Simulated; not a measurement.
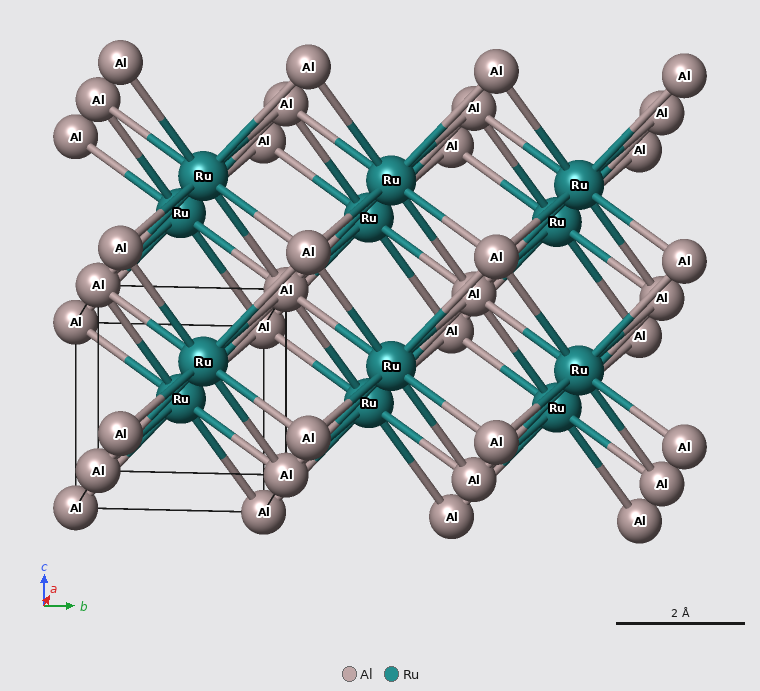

Fig. 1: The structure (ball-and-stick view of the cell of the calculation, repeated 2 × 3 × 2, seen at an oblique angle).

## Phonon calculation of AlRu (part 1 of 2)

System: AlRu (Pm-3m, 2 atoms in the cell).
Method: DFT, PBEsol, plane waves, PAW, no spin polarisation.

The structure derives from an entry of the Crystallography Open Database.

## Log
```
Engine: dft, x86_64-unknown-linux-gnu
Pseudopotentials: kind: paw
Pseudopotential: Al, paw, valence charge 11, recommended cutoff 900 eV (normal), Al.paw
Pseudopotential: Ru, paw, valence charge 16, recommended cutoff 660 eV (normal), Ru.paw
Functional definition: PBEsol
  exchange = pbesol_x
  correlation = pbesol_c
Crystal: 4 atoms, lattice volume = 52.750 Å³
Basis set: ecut = 900 eV, 3269 PW (Γ), exchange–correlation on 72×72×144 points (8 copies of the dense FFT grid, shifted against one another)
Bands: 31, of which v1, the nominal top of the filled ones, is band 27 counted from 1 (26 counted from 0)
Symmetry: 32 space group operations
k-points: 112 of 864
Non-local potential: Al, projectors of the file, l = 0: 2, l = 1: 2, l = 2: 1
Non-local potential: Ru, projectors of the file, l = 0: 3, l = 1: 2, l = 2: 2, l = 3: 2
PAW form: soft (Blöchl's): semilocal exchange-correlation on the pseudo side does not see the compensation charge
PAW frozen core: Al, regenerated for the run's functional, and the local potential with it (the file was generated under x = pbe(κ = 0.804, μ = 0.2195149727645171), c = pbe(β = 0.06672455060314922))
PAW frozen core: Ru, regenerated for the run's functional, and the local potential with it (the file was generated under x = pbe(κ = 0.804, μ = 0.2195149727645171), c = pbe(β = 0.06672455060314922))
PAW one-centre angular grid: Al, 110 points (default); XC on 64 Gauss nodes
PAW one-centre angular grid: Ru, 590 points (default); XC on 64 Gauss nodes
Initial density: handed on by an earlier stage of this run
Initial wavefunctions: those handed on with the density
Functional: x = pbesol(κ = 0.804, μ = 0.12345679012345678), c = pbesol(β = 0.046)
SCF iter   1: F=—  HF=-16473.738893 eV  |F-HF|=—  |Δ(HF+E_count)|=         —  Δρ=7.07e-8  dr2=2.32e-12  ethr=1.16e-12  ⟨swp⟩=5.4  Hψ=12140  notcnv=0
preconditioner: auto → Kerker (q_TF=auto, 2.739 Å⁻¹)  [metal: Δε(μ)=0.019 eV  Ē_g=6.066 eV  σ=0.100 eV  W_gap=0.05  n_scr=16 (ndim 8)  ℏωp=24.0 eV  f_vac=0.000  D(μ)=2.85/eV (n_scr^D=28)]
SCF iter   2: F=-16473.738893 eV  HF=-16473.738893 eV  |F-HF|=0.00e0  |Δ(HF+E_count)|=  3.64e-12  Δρ=2.76e-8  dr2=4.62e-13  ethr=1.00e-12  ⟨swp⟩=3.3  Hψ=8190  notcnv=0
SCF 1 converged in 2 iterations: F = -16473.738893 eV  dr2 = 4.62e-13
  greatest PAW one-centre occupation: 0.989 electrons in one spin orbital (limit 2), on the Al atom at site 2 (counted from 0), in its partial waves of l = 0
phonons: the bands overlap, so this run is a metal and interpolates without the dipole-dipole term. If the crystal is really an insulator or semiconductor, its LO-TO splitting is missing
Symmetry: 2 space group operations
k-points: 242 of 864 (time reversal used)
iter 1 solved again at ethr=3.17e-7 eV; its pass at ethr=3.10e-3 eV (dr2=1.71e-4 eV) is discarded
SCF iter   1: F=—  HF=-16473.738893 eV  |F-HF|=—  |Δ(HF+E_count)|=         —  Δρ=3.44e-4  dr2=1.86e-4  ethr=3.17e-7  ⟨swp⟩=3.0  Hψ=36120  notcnv=0
preconditioner: auto → Kerker (q_TF=auto, 2.739 Å⁻¹)  [metal: Δε(μ)=0.014 eV  Ē_g=6.065 eV  σ=0.100 eV  W_gap=0.04  n_scr=16 (ndim 8)  ℏωp=24.0 eV  f_vac=0.000  D(μ)=2.85/eV (n_scr^D=28)]
SCF iter   2: F=—  HF=-16473.738880 eV  |F-HF|=—  |Δ(HF+E_count)|=   1.32e-5  Δρ=1.44e-4  dr2=3.49e-5  ethr=3.17e-7  ⟨swp⟩=1.0  Hψ=7502  notcnv=0
SCF iter   3: F=—  HF=-16473.738872 eV  |F-HF|=—  |Δ(HF+E_count)|=   7.04e-6  Δρ=3.09e-5  dr2=1.38e-6  ethr=6.47e-8  ⟨swp⟩=1.0  Hψ=7503  notcnv=0
SCF iter   4: F=—  HF=-16473.738865 eV  |F-HF|=—  |Δ(HF+E_count)|=   7.10e-6  Δρ=1.10e-5  dr2=7.20e-8  ethr=2.55e-9  ⟨swp⟩=2.0  Hψ=9938  notcnv=0
SCF iter   5: F=—  HF=-16473.738865 eV  |F-HF|=—  |Δ(HF+E_count)|=   1.49e-8  Δρ=2.31e-6  dr2=3.10e-9  ethr=1.33e-10  ⟨swp⟩=2.2  Hψ=13045  notcnv=0
SCF iter   6: F=—  HF=-16473.738865 eV  |F-HF|=—  |Δ(HF+E_count)|=  8.08e-10  Δρ=8.19e-7  dr2=7.90e-10  ethr=5.75e-12  ⟨swp⟩=2.0  Hψ=13401  notcnv=0
SCF iter   7: F=—  HF=-16473.738865 eV  |F-HF|=—  |Δ(HF+E_count)|=  8.00e-11  Δρ=1.51e-7  dr2=1.56e-11  ethr=1.46e-12  ⟨swp⟩=1.0  Hψ=7504  notcnv=0
SCF iter   8: F=-16473.738865 eV  HF=-16473.738865 eV  |F-HF|=3.64e-12  |Δ(HF+E_count)|=  7.28e-12  Δρ=2.85e-8  dr2=4.43e-13  ethr=1.00e-12  ⟨swp⟩=6.1  Hψ=34937  notcnv=0
SCF 2 converged in 8 iterations: F = -16473.738865 eV  dr2 = 4.43e-13
  greatest PAW one-centre occupation: 0.989 electrons in one spin orbital (limit 2), on the Al atom at site 0 (counted from 0), in its partial waves of l = 0
iter 1 solved again at ethr=5.54e-8 eV; its pass at ethr=3.10e-3 eV (dr2=2.99e-5 eV) is discarded
SCF iter   1: F=—  HF=-16473.738873 eV  |F-HF|=—  |Δ(HF+E_count)|=         —  Δρ=3.41e-4  dr2=2.19e-5  ethr=5.54e-8  ⟨swp⟩=3.5  Hψ=38800  notcnv=0
preconditioner: auto → Kerker (q_TF=auto, 2.739 Å⁻¹)  [metal: Δε(μ)=0.018 eV  Ē_g=6.065 eV  σ=0.100 eV  W_gap=0.05  n_scr=16 (ndim 8)  ℏωp=24.0 eV  f_vac=0.000  D(μ)=2.85/eV (n_scr^D=28)]
SCF iter   2: F=—  HF=-16473.738867 eV  |F-HF|=—  |Δ(HF+E_count)|=   6.25e-6  Δρ=1.90e-4  dr2=8.46e-6  ethr=4.05e-8  ⟨swp⟩=1.0  Hψ=7502  notcnv=0
SCF iter   3: F=—  HF=-16473.738865 eV  |F-HF|=—  |Δ(HF+E_count)|=   1.75e-6  Δρ=1.93e-5  dr2=3.49e-7  ethr=1.57e-8  ⟨swp⟩=2.5  Hψ=10659  notcnv=0
SCF iter   4: F=—  HF=-16473.738861 eV  |F-HF|=—  |Δ(HF+E_count)|=   4.40e-6  Δρ=5.23e-6  dr2=1.09e-8  ethr=6.46e-10  ⟨swp⟩=2.0  Hψ=10054  notcnv=0
SCF iter   5: F=—  HF=-16473.738861 eV  |F-HF|=—  |Δ(HF+E_count)|=   2.83e-9  Δρ=1.17e-6  dr2=7.84e-10  ethr=2.01e-11  ⟨swp⟩=2.0  Hψ=13172  notcnv=0
SCF iter   6: F=—  HF=-16473.738861 eV  |F-HF|=—  |Δ(HF+E_count)|=  1.86e-10  Δρ=3.81e-7  dr2=3.70e-11  ethr=1.45e-12  ⟨swp⟩=2.0  Hψ=13557  notcnv=0
SCF iter   7: F=-16473.738861 eV  HF=-16473.738861 eV  |F-HF|=3.64e-12  |Δ(HF+E_count)|=  1.82e-11  Δρ=7.75e-8  dr2=2.92e-12  ethr=1.00e-12  ⟨swp⟩=6.1  Hψ=36578  notcnv=0
SCF 3 converged in 7 iterations: F = -16473.738861 eV  dr2 = 2.92e-12
Basis set: ecut = 900 eV, 3275 PW (Γ), FFT grids on a1, a2, a2+a3, exchange–correlation on 72×108×108 points (8 copies of the dense FFT grid, shifted against one another)
SCF iter   1: F=—  HF=-16473.738893 eV  |F-HF|=—  |Δ(HF+E_count)|=         —  Δρ=1.26e-7  dr2=5.86e-12  ethr=1.16e-12  ⟨swp⟩=5.3  Hψ=12145  notcnv=0
preconditioner: auto → Kerker (q_TF=auto, 2.739 Å⁻¹)  [metal: Δε(μ)=0.019 eV  Ē_g=6.085 eV  σ=0.100 eV  W_gap=0.05  n_scr=18 (ndim 8)  ℏωp=24.0 eV  f_vac=0.000  D(μ)=2.85/eV (n_scr^D=30)]
SCF iter   2: F=-16473.738893 eV  HF=-16473.738893 eV  |F-HF|=7.28e-12  |Δ(HF+E_count)|=    0.00e0  Δρ=5.26e-8  dr2=1.60e-12  ethr=1.00e-12  ⟨swp⟩=3.2  Hψ=9621  notcnv=0
SCF 4 converged in 2 iterations: F = -16473.738893 eV  dr2 = 1.60e-12
k-points: 260 of 864 (time reversal used)
iter 1 solved again at ethr=5.79e-8 eV; its pass at ethr=3.10e-3 eV (dr2=3.13e-5 eV) is discarded
SCF iter   1: F=—  HF=-16473.738887 eV  |F-HF|=—  |Δ(HF+E_count)|=         —  Δρ=2.06e-4  dr2=3.60e-5  ethr=5.79e-8  ⟨swp⟩=3.0  Hψ=41401  notcnv=0
SCF iter   2: F=—  HF=-16473.738878 eV  |F-HF|=—  |Δ(HF+E_count)|=   9.43e-6  Δρ=1.23e-4  dr2=1.45e-5  ethr=5.79e-8  ⟨swp⟩=1.1  Hψ=8073  notcnv=0
SCF iter   3: F=—  HF=-16473.738870 eV  |F-HF|=—  |Δ(HF+E_count)|=   8.41e-6  Δρ=1.46e-5  dr2=8.28e-8  ethr=2.69e-8  ⟨swp⟩=2.0  Hψ=11469  notcnv=0
SCF iter   4: F=—  HF=-16473.738866 eV  |F-HF|=—  |Δ(HF+E_count)|=   3.74e-6  Δρ=4.05e-6  dr2=4.42e-9  ethr=1.53e-10  ⟨swp⟩=2.2  Hψ=14313  notcnv=0
SCF iter   5: F=—  HF=-16473.738866 eV  |F-HF|=—  |Δ(HF+E_count)|=   1.70e-9  Δρ=9.26e-7  dr2=3.98e-10  ethr=8.18e-12  ⟨swp⟩=2.0  Hψ=14275  notcnv=0
SCF iter   6: F=—  HF=-16473.738866 eV  |F-HF|=—  |Δ(HF+E_count)|=  6.91e-11  Δρ=1.89e-7  dr2=1.18e-11  ethr=1.00e-12  ⟨swp⟩=2.0  Hψ=10398  notcnv=0
SCF iter   7: F=-16473.738866 eV  HF=-16473.738866 eV  |F-HF|=7.28e-12  |Δ(HF+E_count)|=  3.64e-12  Δρ=3.60e-8  dr2=5.83e-13  ethr=1.00e-12  ⟨swp⟩=6.0  Hψ=37799  notcnv=0
SCF 5 converged in 7 iterations: F = -16473.738866 eV  dr2 = 5.83e-13
iter 1 solved again at ethr=4.90e-8 eV; its pass at ethr=3.10e-3 eV (dr2=2.65e-5 eV) is discarded
SCF iter   1: F=—  HF=-16473.738874 eV  |F-HF|=—  |Δ(HF+E_count)|=         —  Δρ=3.38e-4  dr2=2.08e-5  ethr=4.90e-8  ⟨swp⟩=3.3  Hψ=41602  notcnv=0
SCF iter   2: F=—  HF=-16473.738868 eV  |F-HF|=—  |Δ(HF+E_count)|=   6.01e-6  Δρ=1.89e-4  dr2=7.86e-6  ethr=3.86e-8  ⟨swp⟩=1.0  Hψ=8060  notcnv=0
SCF iter   3: F=—  HF=-16473.738870 eV  |F-HF|=—  |Δ(HF+E_count)|=   2.65e-6  Δρ=1.93e-5  dr2=2.55e-7  ethr=1.46e-8  ⟨swp⟩=2.3  Hψ=11105  notcnv=0
SCF iter   4: F=—  HF=-16473.738857 eV  |F-HF|=—  |Δ(HF+E_count)|=   1.33e-5  Δρ=4.34e-6  dr2=6.80e-9  ethr=4.73e-10  ⟨swp⟩=2.0  Hψ=11132  notcnv=0
SCF iter   5: F=—  HF=-16473.738857 eV  |F-HF|=—  |Δ(HF+E_count)|=   1.43e-9  Δρ=8.18e-7  dr2=2.70e-10  ethr=1.26e-11  ⟨swp⟩=2.0  Hψ=14117  notcnv=0
SCF iter   6: F=—  HF=-16473.738857 eV  |F-HF|=—  |Δ(HF+E_count)|=  3.27e-11  Δρ=1.58e-7  dr2=8.97e-12  ethr=1.00e-12  ⟨swp⟩=2.3  Hψ=10720  notcnv=0
SCF iter   7: F=-16473.738857 eV  HF=-16473.738857 eV  |F-HF|=0.00e0  |Δ(HF+E_count)|=  7.28e-12  Δρ=2.93e-8  dr2=3.95e-13  ethr=1.00e-12  ⟨swp⟩=6.0  Hψ=37054  notcnv=0
SCF 6 converged in 7 iterations: F = -16473.738857 eV  dr2 = 3.95e-13
Basis set: ecut = 900 eV, 3287 PW (Γ), FFT grids on a1, a2, 2a1−a2+a3, exchange–correlation on 108×108×108 points (8 copies of the dense FFT grid, shifted against one another)
Symmetry: 96 space group operations
k-points: 44 of 864
SCF iter   1: F=—  HF=-16473.738893 eV  |F-HF|=—  |Δ(HF+E_count)|=         —  Δρ=5.30e-8  dr2=1.66e-12  ethr=1.16e-12  ⟨swp⟩=5.3  Hψ=4756  notcnv=0
preconditioner: auto → Kerker (q_TF=auto, 2.739 Å⁻¹)  [metal: Δε(μ)=0.019 eV  Ē_g=6.028 eV  σ=0.100 eV  W_gap=0.05  n_scr=14 (ndim 8)  ℏωp=24.0 eV  f_vac=0.000  D(μ)=2.85/eV (n_scr^D=26)]
SCF iter   2: F=-16473.738893 eV  HF=-16473.738893 eV  |F-HF|=0.00e0  |Δ(HF+E_count)|=    0.00e0  Δρ=1.91e-8  dr2=2.09e-13  ethr=1.00e-12  ⟨swp⟩=3.7  Hψ=3160  notcnv=0
SCF 7 converged in 2 iterations: F = -16473.738893 eV  dr2 = 2.09e-13
Symmetry: 6 space group operations
k-points: 98 of 864 (time reversal used)
iter 1 solved again at ethr=3.73e-8 eV; its pass at ethr=3.10e-3 eV (dr2=2.01e-5 eV) is discarded
```

The run behind this took 5.6 min (wall time) on one thread of Intel Xeon Platinum 8488C (Sapphire Rapids), with a peak memory of 1.3 GiB. Command: `dft run input.yaml --threads 1 --pin off --max-ram 3072MiB --backend cpu --events-out ev --progress --plain --runs-dir out`. The host was shared, and the program was a development build.
